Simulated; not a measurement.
# ²⁷Al MAS NMR of LiAlSi₂O₆ at two fields

LiAlSi₂O₆, orthorhombic, space group C222 (No. 21). The field gradients at the nuclei come from a PBEsol calculation by the program. ²⁷Al has spin 5/2. Drawn is its central transition under fast spinning, to second order in the quadrupolar coupling, with 0.44 ppm of broadening; dotted lines mark the isotropic shift.

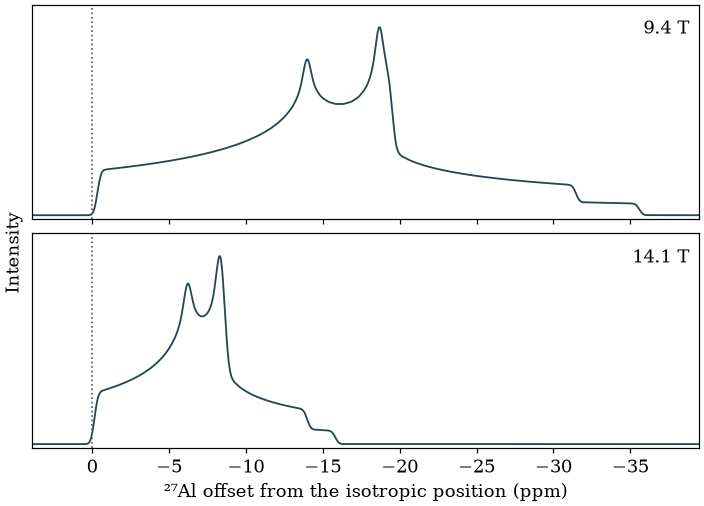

```
site        neighbours  atoms in the computed cell  C_Q (MHz)     η
  Al  four O at 1.76 Å                           1       4.87  0.73
```

One site gives one such line: its steps and horns come from crystallites in all orientations, not from several sites. The second-order effect pulls the line to the right of its isotropic position, the centre of gravity of Al by 15.4 ppm at 9.4 T and by 6.8 ppm at 14.1 T. In ppm it falls with the square of the field, so the width shrinks by the same factor, 2.2. NMR of LiAlSi₂O₆ has been measured on another structure (C2/c).

Cost of the run (SCF and fields at the nuclei, PBEsol, LiAlSi2O6, 10 atoms, k-mesh 4×4×3, cutoff 420 eV): 1.2 s of wall time on 4 threads of Arm Neoverse V2, shared host.
